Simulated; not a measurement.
```yaml
crystal:
  lattice:
    - [4.22236, 0.00000, 0.00000]
    - [0.00000, 4.22236, 0.00000]
    - [0.00000, 0.00000, 4.22236]
  atoms:
    - { symbol: Zn, position: [0.00000, 0.00000, 0.00000] }
    - { symbol: Ge, position: [0.00000, 0.50000, 0.50000] }
    - { symbol: Ge, position: [0.50000, 0.00000, 0.50000] }
    - { symbol: Ge, position: [0.50000, 0.50000, 0.00000] }
```

Space group Pm-3m; a structure from a database of computed crystals, not necessarily the ambient phase.

The calculation used DFT r2SCAN, plane waves, PAW.

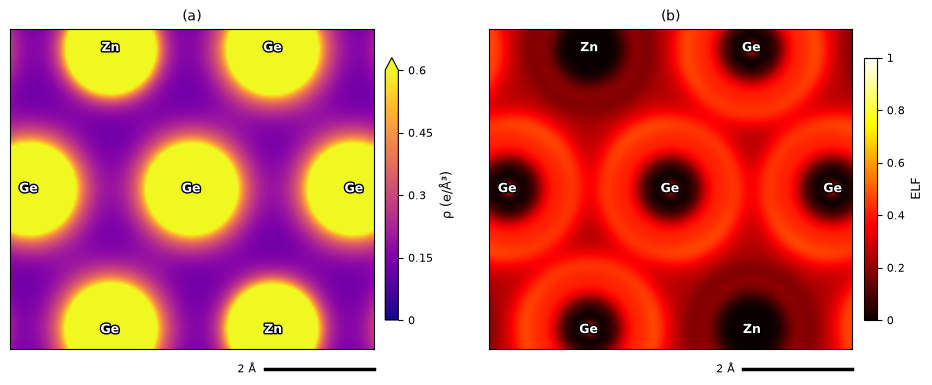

ZnGe3. (a) valence electron density; (b) ELF on the (111) plane of the conventional cell.

Question: What does the map show?

Answer:
- Atoms in the plane: Zn and Ge.
- Zn–Ge (2.99 Å): the density is about 0.17 e/Å³ at the midpoint; the ELF is about 0.35 at the midpoint (no localised pair shows between them).
- Between the atoms the lowest density in this plane is 0.13 e/Å³.

Timing: the run behind this (4 atoms in its input) needed 10 s (wall time) on one thread of Arm Neoverse V2. The host was shared, and the program was a development build.
